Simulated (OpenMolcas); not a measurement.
# Multiconfigurational calculation, with input and output: Pr³⁺

Pr³⁺, among 8 point charges of −0.5 e at 2.76 Å, cube (Oh), whose field is part of the energies. Computed at this level: state-averaged CASSCF, active space 2 electrons in the shell 4f, basis ANO-RCC-VDZP, DKH2 scalar Hamiltonian, spin-orbit coupling by RASSI with atomic mean-field integrals (OpenMolcas).

**The input**
```
&GATEWAY
Coord
1

Pr 0.0 0.0 0.0
Basis=ANO-RCC-VDZP
Group=XYZ
NoMove
AngMom=0.0 0.0 0.0
AMFI
XField
4 Angstrom 0
1.593487 1.593487 1.593487 -0.500000
1.593487 1.593487 -1.593487 -0.500000
1.593487 -1.593487 1.593487 -0.500000
1.593487 -1.593487 -1.593487 -0.500000
&SEWARD
&RASSCF
FileOrb=start.orb
Symmetry=1
Spin=3
nActEl=2 0 0
Inactive=15 12
Ras2=0 7
CIRoot=21 21 1
SDav=21
CIMx=300
Iter=120 100
PrWF=0.3
OrbListing=Nothing
MaxOrb=0
>>> COPY $Project.JobIph JOB001
&RASSCF
FileOrb=start.orb
Symmetry=1
Spin=1
nActEl=2 0 0
Inactive=15 12
Ras2=0 7
CIRoot=28 28 1
SDav=28
CIMx=300
Iter=120 100
PrWF=0.3
OrbListing=Nothing
MaxOrb=0
CIOnly
>>> COPY $Project.JobIph JOB002
&RASSI
NrOfJobIphs=2 21 27
1 2 3 4 5 6 7 8 9 10 11 12 13 14 15 16 17 18 19 20 21
1 2 3 4 5 6 7 8 9 10 11 12 13 14 15 16 17 18 19 20 21 22 23 24 25 26 27
IphNames
JOB001
JOB002
EJob
SpinOrbit
DIPRint=1.0
SOCoupling=1000.0
Subsets=2
Property=9
'ANGMOM' 1 'ANGMOM' 2 'ANGMOM' 3 'MLTPL  1' 1 'MLTPL  1' 2 'MLTPL  1' 3
'AMFI' 1 'AMFI' 2 'AMFI' 3
SOProperty=3
'ANGMOM' 1 'ANGMOM' 2 'ANGMOM' 3
```

The file start.orb holds starting orbitals from an earlier step. A driver script formed the levels outside the program, from RASSI's spin-orbit matrix and the active-space energies, averaged over the components of each term or state.

Run as:
```bash
OMP_NUM_THREADS=1 MOLCAS_MEM=2252 MOLCAS_PROJECT=a pymolcas a.inp > a.log  # once for each step of the input, in one work folder
```

**Log (extracts)**
```
--- SEWARD ---
Basis set label: PR.ANO-RCC...7S6P4D2F1G.

      Electronic valence basis set:
      ------------------
      Associated Effective Charge  59.000000 au
      Associated Actual Charge     59.000000 au
      Nuclear Model: Point charge

      Shell  nPrim  nBasis  Cartesian Spherical Contaminant
         s      25       7        X
         p      22       6        X
         d      15       4                 X
         f      11       2                 X
         g       4       1                 X
                  Relativistic Douglas-Kroll-Hess integrals:
                    - DKH order of Hamiltonian: 2
                    - DKH order of Properties : 0
                  Atomic mean-field integrals
--- RASSCF ---
Wave function specifications:
      -----------------------------

      Number of closed shell electrons          54
      Number of electrons in active shells       2
      Max number of holes in RAS1 space          0
      Max nr of electrons in RAS3 space          0
      Number of inactive orbitals               27
      Number of active orbitals                  7
      Number of secondary orbitals              34
      Spin quantum number                      1.0
      State symmetry                             1
Orbital specifications:
      -----------------------

      Symmetry species                           1   2
                                                ag  au
      Frozen orbitals                            0   0
      Inactive orbitals                         15  12
      Active orbitals                            0   7
      RAS1 orbitals                              0   0
      RAS2 orbitals                              0   7
      RAS3 orbitals                              0   0
      Secondary orbitals                        21  13
      Deleted orbitals                           0   0
      Number of basis functions                 36  32
      Number of CSFs                            21
      Number of root(s) required                21
      Iter CI   SX   CI       RASSCF       Energy    max ROT     max BLB   max BLB  Level Ln srch  Step   QN
          iter iter root      energy       change     param      element    value   shift minimum  type update
 Nr of preliminary CI iterations:   1
      Total energies have been shifted. Add                -9000.00 au
        1   1    6    0  -230.70213048    0.00E+00  -8.33E-02   10  23 2 -1.75E-01*  0.23   0.00    SX    NO
        2   1    6    0  -230.75263141   -5.05E-02* -3.72E-02   14  27 1  5.88E-02*  0.44   0.00    SX    NO
        3   1    5    0  -230.75802634   -5.39E-03* -8.66E-03    8  24 2  1.58E-02*  0.38   0.00    SX    NO
        4   1    5    0  -230.75851147   -4.85E-04* -3.70E-03   12  25 1  5.46E-03*  0.40   0.00    SX    NO
        5   1    5    0  -230.75856323   -5.18E-05* -6.60E-04   10  23 1 -1.62E-03*  0.39   0.79    QN   YES
        6   1    4    0  -230.75856898   -5.75E-06*  1.19E-04   12  22 2  3.69E-04*  0.39   1.09    QN   YES
        7   1    4    0  -230.75856917   -1.81E-07* -2.92E-05   12  22 2  6.66E-05   0.39   1.21    QN   YES
        8   1    3    0  -230.75856917   -9.54E-09   1.10E-05   12  16 2 -1.26E-05   0.39   1.05    QN   YES
      Convergence after  8 iterations
        9   1    3    0  -230.75856918   -3.26E-10   1.10E-05   12  16 2 -5.75E-06   0.39   1.05    QN   YES
      Natural orbitals and occupation numbers for root  1
      sym 2:   0.606331   0.025863   0.606331   0.025863   0.367806   0.000000   0.367806
      Natural orbitals and occupation numbers for root  2
      sym 2:   0.606058   0.025653  -0.000000   0.606058   0.368289   0.368289   0.025653
      Natural orbitals and occupation numbers for root  3
      sym 2:   0.367451   0.025892   0.606657   0.367451   0.025892   0.606657  -0.000000
::    RASSCF root number  1 Total energy:  -9230.78601764
::    RASSCF root number  2 Total energy:  -9230.78601764
::    RASSCF root number  3 Total energy:  -9230.78601764
::    RASSCF root number  4 Total energy:  -9230.78599257
::    RASSCF root number  5 Total energy:  -9230.78599257
::    RASSCF root number  6 Total energy:  -9230.78567981
::    RASSCF root number  7 Total energy:  -9230.78567981
::    RASSCF root number  8 Total energy:  -9230.78567981
::    RASSCF root number  9 Total energy:  -9230.78567307
::    RASSCF root number 10 Total energy:  -9230.78567307
::    RASSCF root number 11 Total energy:  -9230.78567307
::    RASSCF root number 12 Total energy:  -9230.75880305
::    RASSCF root number 13 Total energy:  -9230.75858339
::    RASSCF root number 14 Total energy:  -9230.75858339
::    RASSCF root number 15 Total energy:  -9230.75858339
::    RASSCF root number 16 Total energy:  -9230.75847388
::    RASSCF root number 17 Total energy:  -9230.75847388
::    RASSCF root number 18 Total energy:  -9230.75847388
::    RASSCF root number 19 Total energy:  -9230.65862705
::    RASSCF root number 20 Total energy:  -9230.65862705
::    RASSCF root number 21 Total energy:  -9230.65862705
--- RASSCF ---
Wave function specifications:
      -----------------------------

      Number of closed shell electrons          54
      Number of electrons in active shells       2
      Max number of holes in RAS1 space          0
      Max nr of electrons in RAS3 space          0
      Number of inactive orbitals               27
      Number of active orbitals                  7
      Number of secondary orbitals              34
      Spin quantum number                      0.0
      State symmetry                             1
Orbital specifications:
      -----------------------

      Symmetry species                           1   2
                                                ag  au
      Frozen orbitals                            0   0
      Inactive orbitals                         15  12
      Active orbitals                            0   7
      RAS1 orbitals                              0   0
      RAS2 orbitals                              0   7
      RAS3 orbitals                              0   0
      Secondary orbitals                        21  13
      Deleted orbitals                           0   0
      Number of basis functions                 36  32
      Number of CSFs                            28
      Number of root(s) required                28
      Iter CI   SX   CI       RASSCF       Energy    max ROT     max BLB   max BLB  Level Ln srch  Step   QN
          iter iter root      energy       change     param      element    value   shift minimum  type update
 Nr of preliminary CI iterations:   1
        1   1    0    0 -9230.69447925    0.00E+00   0.00E+00   15  28 2 -4.53E-03*  0.00   0.00    SX    NO
      Natural orbitals and occupation numbers for root  1
      sym 2:   0.006014   0.841298   0.004025   0.660229   0.114842   0.354599   0.018991
      Natural orbitals and occupation numbers for root  2
      sym 2:   0.000610   0.016449   0.823451   0.761046   0.136201   0.032101   0.230143
      Natural orbitals and occupation numbers for root  3
      sym 2:   0.753088   0.008132   0.186503   0.244183   0.000438   0.796194   0.011461
::    RASSCF root number  1 Total energy:  -9230.75495992
::    RASSCF root number  2 Total energy:  -9230.75495992
::    RASSCF root number  3 Total energy:  -9230.75495992
::    RASSCF root number  4 Total energy:  -9230.75483711
::    RASSCF root number  5 Total energy:  -9230.75483711
::    RASSCF root number  6 Total energy:  -9230.75468227
::    RASSCF root number  7 Total energy:  -9230.75468227
::    RASSCF root number  8 Total energy:  -9230.75468227
::    RASSCF root number  9 Total energy:  -9230.75446645
::    RASSCF root number 10 Total energy:  -9230.69000388
::    RASSCF root number 11 Total energy:  -9230.69000388
::    RASSCF root number 12 Total energy:  -9230.68956348
::    RASSCF root number 13 Total energy:  -9230.68956348
::    RASSCF root number 14 Total energy:  -9230.68956348
::    RASSCF root number 15 Total energy:  -9230.66962284
::    RASSCF root number 16 Total energy:  -9230.66962284
::    RASSCF root number 17 Total energy:  -9230.66960081
::    RASSCF root number 18 Total energy:  -9230.66960081
::    RASSCF root number 19 Total energy:  -9230.66960081
::    RASSCF root number 20 Total energy:  -9230.66954187
::    RASSCF root number 21 Total energy:  -9230.66917780
::    RASSCF root number 22 Total energy:  -9230.66917780
::    RASSCF root number 23 Total energy:  -9230.66917780
::    RASSCF root number 24 Total energy:  -9230.66909981
::    RASSCF root number 25 Total energy:  -9230.66909981
::    RASSCF root number 26 Total energy:  -9230.66909981
::    RASSCF root number 27 Total energy:  -9230.66902271
::    RASSCF root number 28 Total energy:  -9230.50220794
--- RASSI ---
SPIN-FREE ENERGIES:
  (Shifted by EMIN (a.u.) =      -9230.7860176398)

 SF State       Relative EMIN(au)   Rel lowest level(eV)    D:o, cm**(-1)      L_eff

     1             0.0000000000        0.0000000000              0.0000         5.0
     2             0.0000000000        0.0000000000              0.0000         5.0
     3             0.0000000000        0.0000000000              0.0000         5.0
     4             0.0000250746        0.0006823156              5.5032         5.0
     5             0.0000250746        0.0006823156              5.5032         5.0
     6             0.0003378308        0.0091928447             74.1453         5.0
     7             0.0003378308        0.0091928447             74.1453         5.0
     8             0.0003378308        0.0091928447             74.1453         5.0
     9             0.0003445688        0.0093761947             75.6241         5.0
    10             0.0003445688        0.0093761947             75.6241         5.0
    11             0.0003445688        0.0093761947             75.6241         5.0
    12             0.0272145941        0.7405468324           5972.9130         3.0
    13             0.0274342535        0.7465240688           6021.1227         3.0
    14             0.0274342535        0.7465240688           6021.1227         3.0
    15             0.0274342535        0.7465240688           6021.1227         3.0
    16             0.0275437598        0.7495038873           6045.1565         3.0
    17             0.0275437598        0.7495038873           6045.1565         3.0
    18             0.0275437598        0.7495038873           6045.1565         3.0
    22             0.0310577172        0.8451235396           6816.3810         4.0
    23             0.0310577172        0.8451235396           6816.3810         4.0
    24             0.0310577172        0.8451235396           6816.3810         4.0
    25             0.0311805310        0.8484654732           6843.3356         4.0
    26             0.0311805310        0.8484654732           6843.3356         4.0
    27             0.0313353669        0.8526787726           6877.3181         4.0
    28             0.0313353669        0.8526787726           6877.3181         4.0
    29             0.0313353669        0.8526787726           6877.3181         4.0
    30             0.0315511881        0.8585515653           6924.6854         4.0
    31             0.0960137587        2.6126674735          21072.5843         2.0
    32             0.0960137587        2.6126674735          21072.5843         2.0
    33             0.0964541644        2.6246515229          21169.2422         2.0
    34             0.0964541644        2.6246515229          21169.2422         2.0
    35             0.0964541644        2.6246515229          21169.2422         2.0
    36             0.1163948035        3.1672639562          25545.7066         6.0
    37             0.1163948035        3.1672639562          25545.7066         6.0
    38             0.1164168288        3.1678632950          25550.5406         6.0
    39             0.1164168288        3.1678632950          25550.5406         6.0
    40             0.1164168288        3.1678632950          25550.5406         6.0
    41             0.1164757705        3.1694671784          25563.4768         6.0
    42             0.1168398354        3.1793738893          25643.3798         6.0
    43             0.1168398354        3.1793738893          25643.3798         6.0
Eigenvalues of complex Hamiltonian:
   -----------------------------------
  (Shifted by EMIN (a.u.) =      -9230.7860176398)

 SO State       Relative EMIN(au)   Rel lowest level(eV)    D:o, cm**(-1)     J-value

     1            -0.0122337441        0.0000000000              0.0000         3.5
     2            -0.0122337441        0.0000000000              0.0000         3.0
     3            -0.0122337442        0.0000000000              0.0000         3.0
     4            -0.0119987947        0.0063933011             51.5655         3.5
     5            -0.0119987947        0.0063933011             51.5655         2.8
     6            -0.0119637358        0.0073473022             59.2600         1.7
     7            -0.0119637358        0.0073473023             59.2600         3.8
     8            -0.0119637358        0.0073473024             59.2600         3.7
     9            -0.0119158669        0.0086498806             69.7660         3.2
    10            -0.0017904879        0.2841754807           2292.0298         3.5
    11            -0.0017904879        0.2841754807           2292.0298         4.2
    12            -0.0017904879        0.2841754808           2292.0298         4.2
    13            -0.0017671599        0.2848102656           2297.1497         4.6
    14            -0.0017671599        0.2848102655           2297.1497         3.3
    15            -0.0015899570        0.2896322030           2336.0413         3.9
    16            -0.0015899570        0.2896322031           2336.0413         4.4
    17            -0.0015899570        0.2896322030           2336.0413         3.7
    18            -0.0015588101        0.2904797528           2342.8772         3.5
    19            -0.0015588101        0.2904797528           2342.8772         3.5
    20            -0.0015588101        0.2904797529           2342.8772         4.8
    21             0.0091138655        0.5808980524           4685.2588         4.8
    22             0.0091563691        0.5820546338           4694.5872         4.6
    23             0.0091563691        0.5820546338           4694.5872         4.9
    24             0.0091563691        0.5820546339           4694.5872         4.9
    25             0.0091878899        0.5829123578           4701.5052         4.5
    26             0.0091878899        0.5829123578           4701.5052         4.4
    27             0.0091878899        0.5829123578           4701.5052         5.5
    28             0.0094405834        0.5897884990           4756.9651         3.6
    29             0.0094405834        0.5897884990           4756.9651         5.8
    30             0.0094423052        0.5898353507           4757.3429         5.8
    31             0.0094423052        0.5898353506           4757.3429         5.7
    32             0.0094423052        0.5898353505           4757.3429         2.1
    33             0.0094460410        0.5899370086           4758.1629         4.8
    34             0.0188996934        0.8471839939           6832.9997         1.3
    35             0.0188996934        0.8471839939           6832.9997         1.6
    36             0.0188996934        0.8471839939           6832.9997         1.8
    37             0.0189829532        0.8494496094           6851.2731         1.2
    38             0.0189829532        0.8494496094           6851.2731         1.9
    39             0.0254431713        1.0252410984           8269.1271         2.8
    40             0.0254431713        1.0252410985           8269.1271         3.2
    41             0.0254431713        1.0252410984           8269.1271         2.8
Weights of the five most important spin-orbit-free states for each spin-orbit state.

 SO State  Total energy (au)           Spin-free states, spin, and weights
 -------------------------------------------------------------------------------------------------------
    1        -0.012234       3 1.0  0.3011    2 1.0  0.2870    4 1.0  0.2600    5 1.0  0.1112   23 0.0  0.0231
    2        -0.012234       1 1.0  0.2772    5 1.0  0.2170    2 1.0  0.1819    4 1.0  0.1542    3 1.0  0.1438
    3        -0.012234       1 1.0  0.3109    5 1.0  0.2286    3 1.0  0.1580    4 1.0  0.1426    2 1.0  0.1340
    4        -0.011999      11 1.0  0.3053   10 1.0  0.1794    3 1.0  0.1507    2 1.0  0.1006    7 1.0  0.0789
    5        -0.011999       9 1.0  0.3019   10 1.0  0.1864    1 1.0  0.1637    8 1.0  0.1023    2 1.0  0.0746
    6        -0.011964       9 1.0  0.2161    7 1.0  0.1848    6 1.0  0.1834   10 1.0  0.1779    5 1.0  0.1168
    7        -0.011964       8 1.0  0.1829   11 1.0  0.1811    7 1.0  0.1757   10 1.0  0.1299    9 1.0  0.1094
    8        -0.011964      11 1.0  0.2129    8 1.0  0.1852    6 1.0  0.1753    4 1.0  0.1328   10 1.0  0.1127
    9        -0.011916       8 1.0  0.3117    6 1.0  0.3117    7 1.0  0.3117   30 0.0  0.0249    3 1.0  0.0131
   10        -0.001790       5 1.0  0.3389    3 1.0  0.1781    2 1.0  0.1738    4 1.0  0.1347    9 1.0  0.0496
   11        -0.001790       5 1.0  0.3156    1 1.0  0.1703    4 1.0  0.1580    3 1.0  0.1489    2 1.0  0.0446
   12        -0.001790       4 1.0  0.4177    1 1.0  0.1816    2 1.0  0.1453    5 1.0  0.0559   11 1.0  0.0496
```

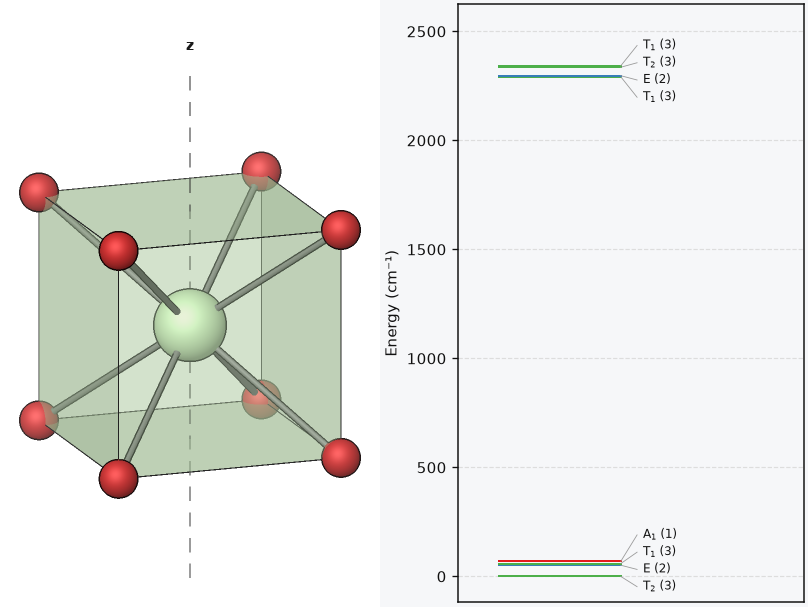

Fig. 1: Pr³⁺ (4f²) among 8 point charges of −0.5 e at 2.76 Å, arranged as: cube (Oh), with its levels. Labels give the representation in O, Td, D4 or D3 as the site allows (double group for half-integer spin) where it could be assigned and, in brackets, the degeneracy; spin-free states, where drawn, share the zero of the spin-orbit levels. The ground level is T₂, 3-fold degenerate, 97 % from states of spin multiplicity 3 (of the 28 states of multiplicity 1, 27 enter the spin-orbit step), effective J = 4.00, with |mJ| = 3 the largest share (58 %). The next level lies at 52 cm⁻¹ (E). The lowest J multiplet spreads over 70 cm⁻¹.

**Key numbers**

- outcome: converged
- energy of the lowest spin-free term: −9230.78602 hartree
- energy of the lowest spin-orbit level: −9230.79825 hartree
- largest spread among components of a term: 0.0 cm⁻¹
- hardware: 1 thread of AMD EPYC (Zen 3), 192 GiB of memory available, shared host
- wall time: 15 s

**Remarks**

Without dynamic correlation the splittings between terms come out too large, often by 20 to 50 %. To bear in mind: point charges have no covalency.
